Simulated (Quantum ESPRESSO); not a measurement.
# MnI2: energy over the lowest, ferro + against volume, fitted and tested on a withheld row

The database entry behind the starting cell has ideal inner coordinates that were not refined, so it need not match the best structure at ambient conditions.

System: MnI2, 1 Mn and 2 I in the cell, space group P-3m1. From the study “MnI2: magnetism against volume”.

Method: PBE; plane waves with GBRV 1.5 PBE potentials (Quantum ESPRESSO 7.5). Settings shared by all rows: cutoff 544.23 eV, 6×6×6 k-mesh, fermi-dirac occupations, smearing width 0.05 eV. Only a parallel start was run beside the spinless one, so opposed or spiral orders, which may lie lower, are not probed.

Computed values, one withheld:

```csv
volume (factor),"energy over the lowest, ferro + (meV an atom)"
0.94,7.47
0.97,0.27
1,0.00
1.03,5.40
1.06,15.76
1.1,?
```

**Question.** Choose a law, fit it, and give the withheld energy over the lowest, ferro + (volume = 1.1 factor).

**Law.** Energy against volume follows the Birch–Murnaghan form, which is a polynomial in the Eulerian strain: second order (which fixes B′ at 4), a parabola in t = (V/1.03)^(−2/3) − 1. In symbols, E = c0 + c1 t + c2 t², with energy over the lowest, ferro + in meV an atom.

**Fit.** Least squares on 5 rows gives c0 = 5.3815, c1 = -413.644 and c2 = 7103.64.

```csv
volume (factor),t,computed,fit,computed − fit
0.94,0.062852,7.47,7.445,0.025
0.97,0.040823,0.27,0.334,-0.064
1,0.019901,0.00,-0.037,0.037
1.03,0,5.40,5.381,0.019
1.06,-0.018958,15.76,15.776,-0.016
```

The slope vanishes at t = 0.02911, so the minimum lies at V = 1.03 × (1 + t)^(−3/2) = 0.9866. That is the minimum of this magnetic state alone.

Shape and fractional positions are held, so this modulus can lie above that of a cell free to relax.

**Prediction.** At volume = 1.1 factor, t = -0.042887, so the law predicts 36.188 meV an atom. The computed value is 35.75 meV an atom, 0.438 below the prediction. The row lies beyond the fitted rows, so this is an extrapolation. The miss is 12 times the rms residual of the fit, 0.036.

So the prediction fails: the law follows the fitted rows but not this one.

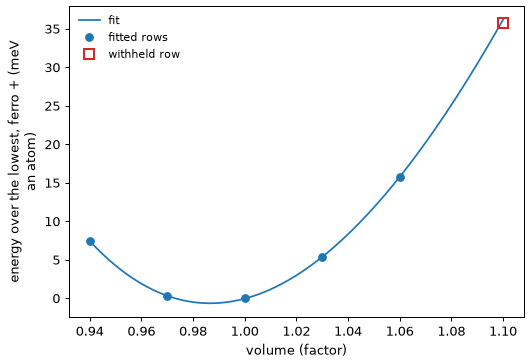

The rows, the fitted law and the withheld row.

Measured cost of this study's runs, whether or not they are used above (Quantum ESPRESSO's pw.x, SCF, MnI2, 3 atoms, k-mesh 6×6×6, cutoff 544.2 eV), all on 2 MPI ranks of Arm Neoverse V2, shared host:

| level | runs | wall time |
| --- | --- | --- |
| PBE, spin-polarised | 6 | 37 to 53 s each |
| PBE | 6 | 20 to 28 s each |

[Logs and program files are shortened in this print: banners, set-up blocks, solver, clock and traceback lines can be left out without a mark of their own.]

[Logs are printed without paths, hosts, clocks, repeated set-up lines and the standing remarks that a program may print on its own settings, such as how far it seeks lower states.]

[Hosts, paths, dates, database ids (printed as entryN), source tags and the programs' standing remarks are cut or masked in the printed files.]

[Where a cell is said to come from a database of computed structures, the database is the Materials Project.]
